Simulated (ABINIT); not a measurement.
# In2S3 (R-3c): one start, several treatments of the self-energy

Wanted: the gap of In2S3 (R-3c) under several approximations, with cost.

Main program and level: ABINIT 10.8.3; PBEsol and many-body steps on it, plane waves.

## Step 1: The structure

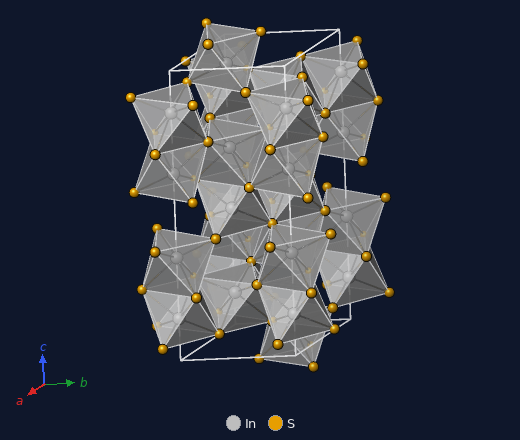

The starting structure, seen slightly off an axis (indium light grey, sulfur orange). This picture shows the conventional cell, with its axes. Some periodic images of atoms are drawn too.

As a file:

```cif
data_structure
_symmetry_space_group_name_H-M 'R-3c:H'
_symmetry_Int_Tables_number 167
_cell_length_a 6.5610
_cell_length_b 6.5610
_cell_length_c 17.5700
_cell_angle_alpha 90.000
_cell_angle_beta 90.000
_cell_angle_gamma 120.000
_cell_volume 655.00
loop_
_atom_site_label
_atom_site_type_symbol
_atom_site_symmetry_multiplicity
_atom_site_Wyckoff_symbol
_atom_site_fract_x
_atom_site_fract_y
_atom_site_fract_z
_atom_site_occupancy
In1 In 12 c 0.66667 0.33333 0.18833 1
S1 S 18 e 0.64333 0.66667 0.41667 1
```

The cell and positions come from the Crystallography Open Database and are kept as given unless a step says otherwise.

## Step 2: Empty states on the mesh, 2×2×2 mesh, 380 bands

This step: ABINIT 10.8.3; DFT, PBEsol, plane waves, norm-conserving pseudopotentials.

The sums over transitions need many empty states on a uniform mesh; this step solves for them.

Input file run.abi:

```
acell 3*1.0 Angstrom
rprim 
  3.280500000020 1.893997558088 5.856666666700
  -3.280500000020 1.893997558088 5.856666666700
  0.000000000000 -3.787995116177 5.856666666700
ntypat 2
znucl 49 16
natom 10
typat 1 1 1 1 2 2 2 2 2 2
xred 
  0.355000000000 0.355000000000 0.355000000000
  0.145000000000 0.145000000000 0.145000000000
  0.645000000000 0.645000000000 0.645000000000
  0.855000000000 0.855000000000 0.855000000000
  0.560000000000 0.940000000000 0.250000000000
  0.250000000000 0.560000000000 0.940000000000
  0.940000000000 0.250000000000 0.560000000000
  0.440000000000 0.060000000000 0.750000000000
  0.750000000000 0.440000000000 0.060000000000
  0.060000000000 0.750000000000 0.440000000000
pp_dirpath "pseudos"
pseudos "In.upf, S.upf"
ecut 31
ngkpt 2 2 2
nshiftk 1
shiftk 0 0 0
kptopt 1
chksymbreak 0
iscf -2
irdden 1
istwfk *1
nband 380
nbdbuf 34
tolwfr 1e-09
nstep 60
prtvol 0
indata_prefix "in"
outdata_prefix "out"
tmpdata_prefix "tmp"
```

The run is started by

```bash
OMP_NUM_THREADS=1 mpirun -n 8 abinit run.abi > log
```

Numbers of over 12 decimals in the logs are rounded to 6 here.

What it wrote:

```text
.Version 10.8.3 of ABINIT. v10.8.2 released Aug 2026.

 Symmetries : space group R-3 c (#167); Bravais hR (rhombohedral)
[... echo of the input left out ...]
== DATASET  1 ==================================================================
-   mpi_nproc: 8, omp_nthreads: 1 (-1 if OMP is not activated)
-    --> not optimal distribution: autoparal keyword recommended in input file <--

--- !DatasetInfo
iteration_state: {dtset: 1, }
dimensions: {natom: 10, nkpt: 4, mband: 380, nsppol: 1, nspinor: 1, nspden: 1, mpw: 12219, }
cutoff_energies: {ecut:  31.0, pawecutdg:  -1.0, }
[...]
2.56941    2.57588    2.59149    2.60973    2.60973    2.62970    2.62972    2.63297
   2.63469    2.64560    2.64593    2.65658    2.66421    2.66515    2.67029    2.67532
   2.67745    2.69422    2.69701    2.70232
 prteigrs : prtvol=0 or 1, do not print more k-points.

== END DATASET(S) ==============================================================
================================================================================

 -outvars: echo values of variables after computation  --------
            nband         380
             nkpt           4
          spgroup         167
 [... the other variables as echoed above ...]

 Calculation completed.
```

The job ended after 5.6 min (8 MPI ranks of AMD EPYC 9R45, shared host; peak memory 1.2 GiB).

Numbers from this step:

```
gap                                                           : 0.6106 eV
k of the valence top                                          : 0.5, 0, 0
k of the conduction bottom                                    : 0, 0, 0
least direct gap                                              : 0.6857 eV
k points computed                                             : 4
lowest point of the top converged band, above the valence top : 62.9810 eV
```

On this mesh the gap is 0.611 eV.

The density comes from a self-consistent run that is not shown.

## Step 3: Screening, 2×2×2 mesh, 346 bands, screening to 152.4 eV

The RPA dielectric matrix is built and inverted for each q.

This step: RPA screening on PBEsol, plane waves, norm-conserving pseudopotentials.

Changes to run.abi since step 2:

```diff
@@ -28,10 +28,11 @@
 chksymbreak 0
-iscf -2
-irdden 1
 istwfk *1
-nband 380
-nbdbuf 34
-tolwfr 1e-09
-nstep 60
-prtvol 0
+occopt 1
+irdwfk 1
+optdriver 3
+nband 346
+ecuteps 5.6
+inclvkb 2
+awtr 1
+symchi 1
 indata_prefix "in"
```

What it wrote:

```text
.Version 10.8.3 of ABINIT. v10.8.2 released Aug 2026.

 Symmetries : space group R-3 c (#167); Bravais hR (rhombohedral)
[... echo of the input left out ...]
== DATASET  1 ==================================================================
-   mpi_nproc: 8, omp_nthreads: 1 (-1 if OMP is not activated)

--- !DatasetInfo
iteration_state: {dtset: 1, }
dimensions: {natom: 10, nkpt: 4, mband: 346, nsppol: 1, nspinor: 1, nspden: 1, mpw: 12219, }
cutoff_energies: {ecut:  31.0, pawecutdg:  -1.0, }
electrons: {nelect:   8.80000000E+01, charge:   0.00000000E+00, occopt:   1.00000000E+00, tsmear:   1.00000000E-02, }

 SCREENING: Calculation of the susceptibility and dielectric matrices

 Based on a program developped by R.W. Godby, V. Olevano, G. Onida, and L. Reining.
 Incorporated in ABINIT by V. Olevano, G.-M. Rignanese, and M. Torrent.
.Using double precision arithmetic ; gwpc =  8

[... cell and pseudopotentials left out ...]
--------------------------------------------------------------------------------

 ==== K-mesh for the wavefunctions ====
 Number of points in the irreducible wedge :     4
[... list of points left out ...]
 Together with 12 symmetry operations and time-reversal symmetry
 yields     8 points in the full Brillouin Zone.

 ==== Q-mesh for the screening function ====
 Number of points in the irreducible wedge :     4
[... list of points left out ...]
 Together with 12 symmetry operations and time-reversal symmetry
 yields     8 points in the full Brillouin Zone.

 setmesh: FFT mesh size selected  =    48x   48x   48
          total number of points  =       110592

 vcoul_init : cutoff-mode = AUXILIARY_FUNCTION
 q-points for optical limit:   1
     1)      0.000010    0.000020    0.000030

- screening: taking advantage of time-reversal symmetry
- Maximum band index for partially occupied states nbvw = 44
- Remaining bands to be divided among processors   nbcw = 302
- Number of bands treated by each node ~37

 Number of electrons calculated from density =   88.0000; Expected =   88.0000
 average of density, n =  0.059726
 r_s =    1.5870
 omega_plasma =   23.5743 [eV]

 calculating chi0 at frequencies [eV] :
  1    0.000000E+00    0.000000E+00
  2    0.000000E+00    2.357426E+01

--------------------------------------------------------------------------------
  q-point number  1        q = ( 0.000000, 0.000000, 0.000000) [r.l.u.]
--------------------------------------------------------------------------------
[... chi0 elements left out ...]
 For q-point:  0.000010 0.000020 0.000030
  dielectric constant =  41.6978
  dielectric constant without local fields =  43.8355

  Average fulfillment of the sum rule on Im[epsilon] for q-point    1 :     79.30  [%]
[... wings left out ...]
  q-point number  2        q = ( 0.500000, 0.000000, 0.000000) [r.l.u.]
--------------------------------------------------------------------------------
[... chi0 elements left out ...]
  Average fulfillment of the sum rule on Im[epsilon] for q-point    2 :     85.22  [%]

 [... 2 further q-points ...]
```

Elapsed: 2.5 min, on 8 MPI ranks; peak memory 6.7 GiB; 20 min of CPU time.

This step gave:

```
ε∞ with local fields, on this mesh, along the program's q direction : 41.70
the same without local fields                                       : 43.84
plasma frequency                                                    : 23.57 eV
plane waves in the screening matrix                                 : 941
```

Local fields lower ε∞ by 5 %. On a Γ-centred mesh this coarse the value itself is usually too large, while a short band sum pulls it down.

## Step 4: G0W0, Godby-Needs plasmon pole

The self-energy is evaluated for the states that the input lists, and the levels follow from it, in one-shot runs by the linearised quasiparticle equation.

This step: G0W0 on PBEsol, plane waves, norm-conserving pseudopotentials.

Changes to run.abi since step 3:

```diff
@@ -31,8 +31,17 @@
 irdwfk 1
-optdriver 3
+optdriver 4
 nband 346
+gwcalctyp 0
+ecutsigx 31
+symsigma 1
+nkptgw 2
+kptgw 
+  0.5000000000 0.0000000000 0.0000000000
+  0.0000000000 0.0000000000 0.0000000000
+bdgw 
+  43 46
+  43 46
 ecuteps 5.6
-inclvkb 2
-awtr 1
-symchi 1
+irdscr 1
+ppmodel 1
 indata_prefix "in"
```

What it wrote:

```text
.Version 10.8.3 of ABINIT. v10.8.2 released Aug 2026.

 Symmetries : space group R-3 c (#167); Bravais hR (rhombohedral)
[... echo of the input left out ...]
== DATASET  1 ==================================================================
-   mpi_nproc: 8, omp_nthreads: 1 (-1 if OMP is not activated)

--- !DatasetInfo
iteration_state: {dtset: 1, }
dimensions: {natom: 10, nkpt: 4, mband: 346, nsppol: 1, nspinor: 1, nspden: 1, mpw: 12219, }
cutoff_energies: {ecut:  31.0, pawecutdg:  -1.0, }
electrons: {nelect:   8.80000000E+01, charge:   0.00000000E+00, occopt:   1.00000000E+00, tsmear:   1.00000000E-02, }

 SIGMA: Calculation of the GW corrections

 Based on a program developped by R.W. Godby, V. Olevano, G. Onida, and L. Reining.
 Incorporated in ABINIT by V. Olevano, G.-M. Rignanese, and M. Torrent.
.Using double precision arithmetic ; gwpc =  8

[... cell and pseudopotentials left out ...]
--------------------------------------------------------------------------------

 ==== K-mesh for the wavefunctions ====
 Number of points in the irreducible wedge :     4
[... list of points left out ...]
 Together with 12 symmetry operations and time-reversal symmetry
 yields     8 points in the full Brillouin Zone.

 ==== Q-mesh for screening function ====
 Number of points in the irreducible wedge :     4
[... list of points left out ...]
 Together with 12 symmetry operations and time-reversal symmetry
 yields     8 points in the full Brillouin Zone.

 vcoul_init : cutoff-mode = AUXILIARY_FUNCTION
 q-points for optical limit:   1
     1)      0.000010    0.000020    0.000030
 setmesh: FFT mesh size selected  =    72x   72x   72
          total number of points  =       373248

 Number of electrons calculated from density =   88.0000; Expected =   88.0000
 average of density, n =  0.059726
 r_s =    1.5870
 omega_plasma =   23.5743 [eV]

 === KS Band Gaps ===
  >>>> For spin  1
   Minimum direct gap =   0.6855 [eV], located at k-point      :   0.0000  0.0000  0.0000
   Fundamental gap    =   0.6104 [eV], Top of valence bands at :   0.5000  0.0000  0.0000
                                       Bottom of conduction at :   0.0000  0.0000  0.0000
 SIGMA fundamental parameters:
 PLASMON POLE MODEL  1
 number of plane-waves for SigmaX                12219
 number of plane-waves for SigmaC and W            941
 number of plane-waves for wavefunctions         12219
 number of bands                                   346
 number of independent spin polarizations            1
 number of spinorial components                      1
 number of k-points in IBZ                           4
 number of q-points in IBZ                           4
 number of symmetry operations                      12
 number of k-points in BZ                            8
 number of q-points in BZ                            8
 number of frequencies for dSigma/dE                 9
 frequency step for dSigma/dE [eV]                0.25
 number of omega for Sigma on real axis              0
 max omega for Sigma on real axis  [eV]           0.00
 zcut for avoiding poles [eV]                     0.10

 EPSILON^-1 parameters (SCR file):
 dimension of the eps^-1 matrix on file            941
 dimension of the eps^-1 matrix used               941
 number of plane-waves for wavefunctions         12219
 number of bands                                   346
 number of q-points in IBZ                           4
 number of frequencies                               2
 number of real frequencies                          1
 number of imag frequencies                          1

 matrix elements of self-energy operator (all in [eV])

 Perturbative Calculation

--- !SelfEnergy_ee
iteration_state: {dtset: 1, }
kpoint     : [   0.500,    0.000,    0.000, ]
spin       : 1
KS_gap     :    2.398
QP_gap     :    2.855
Delta_QP_KS:    0.457
data: !SigmaeeData |
     Band     E0 <VxcDFT>   SigX SigC(E0)      Z dSigC/dE  Sig(E)    E-E0       E
       43   4.173 -13.255 -15.488   2.080   0.770  -0.299 -13.372  -0.118   4.055
       44   4.173 -13.255 -15.488   2.080   0.770  -0.299 -13.372  -0.118   4.055
       45   6.570 -12.226  -8.492  -3.305   0.793  -0.262 -11.886   0.339   6.910
       46   6.570 -12.226  -8.492  -3.305   0.793  -0.262 -11.886   0.339   6.910

--- !SelfEnergy_ee
iteration_state: {dtset: 1, }
kpoint     : [   0.000,    0.000,    0.000, ]
spin       : 1
KS_gap     :    0.685
QP_gap     :    1.213
Delta_QP_KS:    0.528
data: !SigmaeeData |
     Band     E0 <VxcDFT>   SigX SigC(E0)      Z dSigC/dE  Sig(E)    E-E0       E
       43   4.098 -13.116 -15.484   2.139   0.769  -0.301 -13.292  -0.176   3.921
       44   4.098 -13.116 -15.484   2.139   0.769  -0.301 -13.292  -0.176   3.921
       45   4.783 -12.975  -9.150  -3.383   0.795  -0.257 -12.624   0.351   5.135
       46   6.558 -12.534  -9.099  -3.079   0.786  -0.272 -12.254   0.280   6.838

== END DATASET(S) ==============================================================
================================================================================

 -outvars: echo values of variables after computation  --------
           etotal      0.0000000000E+00
            nband         346
             nkpt           4
          spgroup         167
 [... the other variables as echoed above ...]

 Calculation completed.
```

The job ended after 52 s (8 MPI ranks; peak memory 5.6 GiB).

This step gave:

```
G0W0 gap on the points computed              : 1.08 eV
starting gap on the mesh                     : 0.6106 eV
k of the valence top                         : 0.5, 0, 0
k of the conduction bottom                   : 0, 0, 0
Z at the valence top                         : 0.77
Z at the conduction bottom                   : 0.795
least direct G0W0 gap on the computed points : 1.214 eV
```

The gap on the mesh goes from 0.61 eV to 1.08 eV, a correction of +0.47 eV.

## Step 5: G0W0, Hybertsen-Louie plasmon pole

Changes to run.abi since step 4:

```diff
@@ -45,3 +45,3 @@
 irdscr 1
-ppmodel 1
+ppmodel 2
 indata_prefix "in"
```

What it wrote:

```text
.Version 10.8.3 of ABINIT. v10.8.2 released Aug 2026.

 Symmetries : space group R-3 c (#167); Bravais hR (rhombohedral)
[... echo of the input left out ...]
== DATASET  1 ==================================================================
-   mpi_nproc: 8, omp_nthreads: 1 (-1 if OMP is not activated)

--- !DatasetInfo
iteration_state: {dtset: 1, }
dimensions: {natom: 10, nkpt: 4, mband: 346, nsppol: 1, nspinor: 1, nspden: 1, mpw: 12219, }
cutoff_energies: {ecut:  31.0, pawecutdg:  -1.0, }
electrons: {nelect:   8.80000000E+01, charge:   0.00000000E+00, occopt:   1.00000000E+00, tsmear:   1.00000000E-02, }

 SIGMA: Calculation of the GW corrections

 Based on a program developped by R.W. Godby, V. Olevano, G. Onida, and L. Reining.
 Incorporated in ABINIT by V. Olevano, G.-M. Rignanese, and M. Torrent.
.Using double precision arithmetic ; gwpc =  8

[... cell and pseudopotentials left out ...]
--------------------------------------------------------------------------------

 ==== K-mesh for the wavefunctions ====
 Number of points in the irreducible wedge :     4
[... list of points left out ...]
 Together with 12 symmetry operations and time-reversal symmetry
 yields     8 points in the full Brillouin Zone.

 ==== Q-mesh for screening function ====
 Number of points in the irreducible wedge :     4
[... list of points left out ...]
 Together with 12 symmetry operations and time-reversal symmetry
 yields     8 points in the full Brillouin Zone.

 vcoul_init : cutoff-mode = AUXILIARY_FUNCTION
 q-points for optical limit:   1
     1)      0.000010    0.000020    0.000030
 setmesh: FFT mesh size selected  =    72x   72x   72
          total number of points  =       373248

 Number of electrons calculated from density =   88.0000; Expected =   88.0000
[...]
number of omega for Sigma on real axis              0
 max omega for Sigma on real axis  [eV]           0.00
 zcut for avoiding poles [eV]                     0.10

 EPSILON^-1 parameters (SCR file):
 dimension of the eps^-1 matrix on file            941
 dimension of the eps^-1 matrix used               941
 number of plane-waves for wavefunctions         12219
 number of bands                                   346
 number of q-points in IBZ                           4
 number of frequencies                               2
 number of real frequencies                          1
 number of imag frequencies                          1

 matrix elements of self-energy operator (all in [eV])

 Perturbative Calculation

--- !SelfEnergy_ee
iteration_state: {dtset: 1, }
kpoint     : [   0.500,    0.000,    0.000, ]
spin       : 1
KS_gap     :    2.398
QP_gap     :    2.902
Delta_QP_KS:    0.505
data: !SigmaeeData |
     Band     E0 <VxcDFT>   SigX SigC(E0)      Z dSigC/dE  Sig(E)    E-E0       E
       43   4.173 -13.255 -15.488   1.730   0.816  -0.225 -13.665  -0.410   3.763
       44   4.173 -13.255 -15.488   1.730   0.816  -0.225 -13.665  -0.410   3.763
       45   6.570 -12.226  -8.492  -3.620   0.832  -0.202 -12.131   0.095   6.665
[...]
--- !SelfEnergy_ee
iteration_state: {dtset: 1, }
kpoint     : [   0.000,    0.000,    0.000, ]
spin       : 1
KS_gap     :    0.685
QP_gap     :    1.223
Delta_QP_KS:    0.537
data: !SigmaeeData |
     Band     E0 <VxcDFT>   SigX SigC(E0)      Z dSigC/dE  Sig(E)    E-E0       E
[...]
45   4.783 -12.975  -9.150  -3.742   0.834  -0.199 -12.906   0.069   4.852
       46   6.558 -12.534  -9.099  -3.417   0.827  -0.209 -12.518   0.015   6.573

== END DATASET(S) ==============================================================
================================================================================

 -outvars: echo values of variables after computation  --------
           etotal      0.0000000000E+00
            nband         346
             nkpt           4
          spgroup         167
 [... the other variables as echoed above ...]

 Calculation completed.
```

It took 52 s on 8 MPI ranks; peak memory 5.2 GiB; 6.9 min of CPU time.

Numbers from this step:

- G0W0 gap on the points computed: 1.089 eV
- starting gap on the mesh: 0.6106 eV
- k of the valence top: 0.5, 0, 0
- k of the conduction bottom: 0, 0, 0
- Z at the valence top: 0.816
- Z at the conduction bottom: 0.834
- least direct G0W0 gap on the computed points: 1.222 eV

Against G0W0 in ABINIT (2×2×2 mesh, 346 bands, screening to 152.4 eV, Godby-Needs plasmon pole), the gap moves by +0.009 eV.

## Step 6: G0W0, von der Linden-Horsch plasmon pole

Changes to run.abi since step 5:

```diff
@@ -45,3 +45,3 @@
 irdscr 1
-ppmodel 2
+ppmodel 3
 indata_prefix "in"
```

What it wrote:

```text
.Version 10.8.3 of ABINIT. v10.8.2 released Aug 2026.

 Symmetries : space group R-3 c (#167); Bravais hR (rhombohedral)
[... echo of the input left out ...]
== DATASET  1 ==================================================================
-   mpi_nproc: 8, omp_nthreads: 1 (-1 if OMP is not activated)

--- !DatasetInfo
iteration_state: {dtset: 1, }
dimensions: {natom: 10, nkpt: 4, mband: 346, nsppol: 1, nspinor: 1, nspden: 1, mpw: 12219, }
cutoff_energies: {ecut:  31.0, pawecutdg:  -1.0, }
[...]
Band     E0 <VxcDFT>   SigX SigC(E0)      Z dSigC/dE  Sig(E)    E-E0       E
[...]
45   4.783 -12.975  -9.150  -3.769   0.836  -0.196 -12.928   0.047   4.830
       46   6.558 -12.534  -9.099  -3.411   0.829  -0.206 -12.514   0.020   6.578

== END DATASET(S) ==============================================================
================================================================================

 -outvars: echo values of variables after computation  --------
           etotal      0.0000000000E+00
            nband         346
             nkpt           4
          spgroup         167
 [... the other variables as echoed above ...]

 Calculation completed.
```

It took 27 s on 8 MPI ranks; peak memory 4.7 GiB; 3.6 min of CPU time.

Numbers from this step:

- G0W0 gap on the points computed: 1.074 eV
- starting gap on the mesh: 0.6106 eV
- k of the valence top: 0.5, 0, 0
- k of the conduction bottom: 0, 0, 0
- least direct G0W0 gap on the computed points: 1.223 eV

Against G0W0 in ABINIT (2×2×2 mesh, 346 bands, screening to 152.4 eV, Godby-Needs plasmon pole), the gap moves by −0.006 eV.

(Part 1 of 2 ends here.)

[Paths, hosts, dates, memory and timing lines, banners, echoed tables and standing remarks are left out of the program output.]

[Logs are printed without paths, hosts, clocks, repeated set-up lines and the standing remarks that a program may print on its own settings, such as how far it seeks lower states.]

[Runs of the session that timed out or met a known fault of the program may be left out.]

[Hosts, paths, dates, database ids (printed as entryN), source tags and the programs' standing remarks are cut or masked in the printed files.]

[G0W0 gaps are taken among the corrected bands and points alone; a level outside them can change the order at an edge.]

[Where the unnamed code stands beside ABINIT at settings called matched, ABINIT's density can come from a denser mesh and the files from another edition; pairs whose starting gaps differed by over 0.03 eV were left out, so agreement reads better than it is.]
